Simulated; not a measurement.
ZnCdO$_{2}$. A set of calculations on one system.

Space group P3m1; the calculation finds a residual pressure of about −6 GPa at this fixed cell. The cell comes from a database of computed structures, not from a measurement.

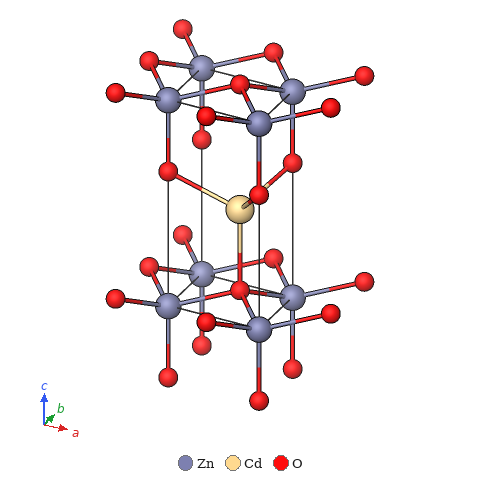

The conventional cell.

The calculation's input:

```
crystal:
  lattice:
    - [3.4464314246, 0.0, 0.0]
    - [-1.7232157123, 2.9846971661, 0.0]
    - [0.0, 0.0, 5.705266]
  atoms:
    - { symbol: Zn, position: [0.0, 0.0, 0.996937] }
    - { symbol: Cd, position: [0.66666667, 0.33333333, 0.490441] }
    - { symbol: O, position: [0.66666667, 0.33333333, 0.097991] }
    - { symbol: O, position: [0.0, 0.0, 0.650632] }
basis:
  ecutwfc: 500
  fft_grid_basis: typed
kpoints:
  mp_grid: { grid: [9, 9, 6] }
hamiltonian:
  xc: r2scan
  pseudopotentials: { kind: paw }
scf:
  occupations: { method: gaussian, width: 0.05 }
output:
  forces: true
  stress: true
  eigenvalues: true
  bader: true
  write_density: true
  volumetric_format: npy
  elf: true
```

Command:

```sh
dft run input.yaml --threads 1 --pin off --max-ram 2560MiB --backend cpu --events-out ev --progress --plain --runs-dir out
```

The picture shows the conventional cell (a = 3.45 Å, b = 3.45 Å, c = 5.71 Å, α = 90.00°, β = 90.00°, γ = 120.00°).

Method: DFT r2SCAN, scalar-relativistic, plane waves, PAW.

Core electrons are frozen (PAW), so the maps are meaningful between the atoms, not at the nuclei.

Part 1: Bonding charge

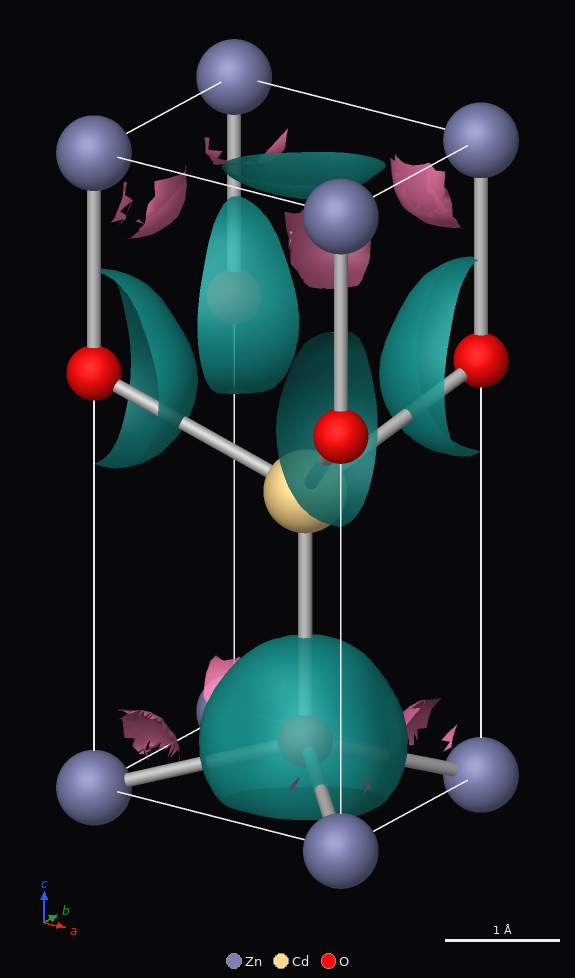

Deformation density (self-consistent density less superposed neutral spherical atoms): teal surfaces at +0.08 and pink ones at −0.08 e/Å³, in the conventional cell seen slightly off an axis (the regions close to the nuclei are left out). Cores are masked to 0.8 Å (Zn), 0.9 Å (Cd) and 0.6 Å (O).

Question: What does the deformation density say about the bonding?

Answer: O–Zn (1.98 Å): Δρ is +0.04 e/Å³ at the midpoint (close to a masked core, so read it with care).
Cd–O (2.19 Å): Δρ is −0.012 e/Å³ at the midpoint (close to a masked core, so read it with care).
Cd–Cd (3.45 Å): Δρ is about zero at the midpoint.
Over the whole cell, outside the masked cores, the largest gain lies at the edge of the masked core of O, and the largest loss lies at the edge of the masked core of Zn.
In all about 0.29 e an atom is rearranged against the free atoms.
Bader charges: Zn +1.28, Cd +1.19 and O −1.23 e.

Part 2: Moving an atom

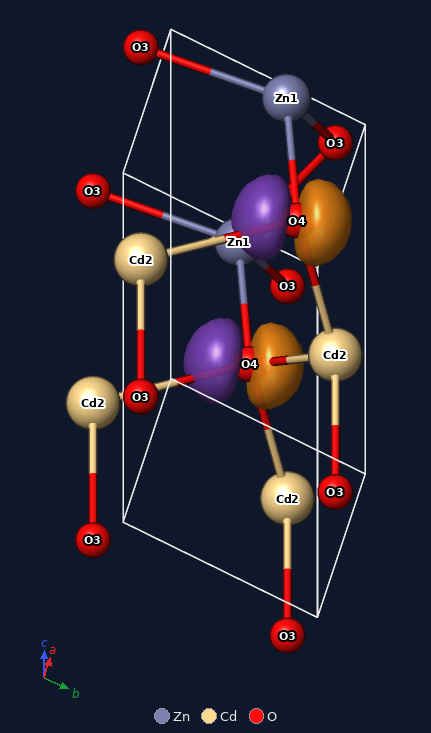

ZnCdO$_{2}$: one atom of the 4-atom cell (and its periodic copies) was moved a little. Density after less density before, orange at +0.5 and purple at −0.5 e/Å³, seen at an oblique angle; cell a = 3.45 Å, b = 3.45 Å, c = 5.71 Å, α = 90.00°, β = 90.00°, γ = 120.00°. The lobes lie largely inside the PAW sphere, where the density is a smoothed one.

Question: Find the displaced atom and its direction.

Answer: O4 moved towards the orange lobe, to the right in the picture. In the run the shift was 0.15 Å along [1 2 0] in the axes of the cell drawn.

Question: What restoring force does the calculation give for this move?

Answer: The force on it changes by 0.81 eV/Å along the move, against it: a stiffness of about 5.4 eV/Å² for this sublattice shift.

Part 3: Change of volume

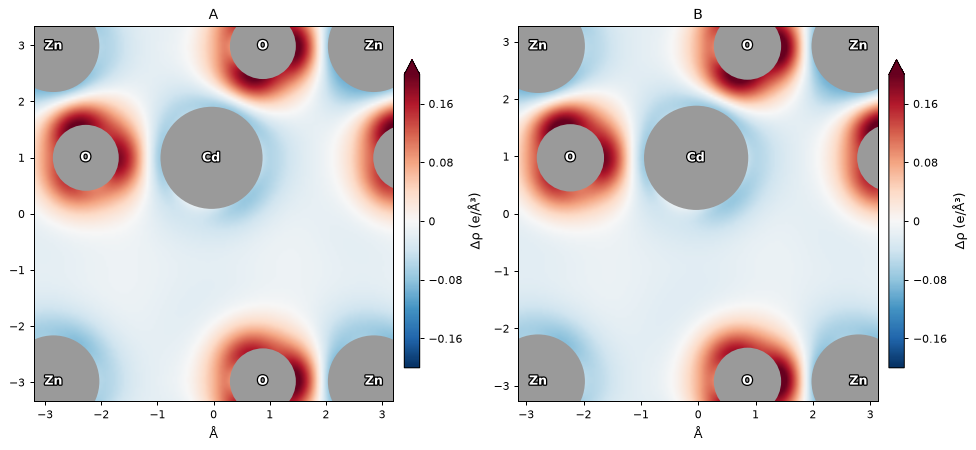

ZnCdO$_{2}$: deformation density on the (110) plane of the conventional cell at two volumes, with the same fractional coordinates and one colour scale. Grey discs cover the cores. Panel B has 94 % of the volume of panel A.

Question: What changes between the database cell and the scaled one?

Answer: The pressure is −5.9 GPa in A and 1.3 GPa in B.
- Bader charges in A: Zn +1.28, Cd +1.19 and O −1.23 e; in B: Zn +1.28, Cd +1.19 and O −1.24 e.
- The rearranged charge is 0.29 e an atom in A and 0.29 e in B.

Part 4: Putting it together

Charge passes from Zn (Pauling electronegativity 1.65, the largest loss an atom) to O (3.44, the largest gain), the direction that the scale predicts; the Bader charges fall short of whole formal charges, as they usually do. The two pressures give a mean stiffness −ΔP/Δln V of about 116 GPa over this range, with the atoms held at their fractional positions.

Run times: 100 s (base cell), 2.5 min (moved atom) and 94 s (scaled cell), on 1 thread of Arm Neoverse N1 (shared host).
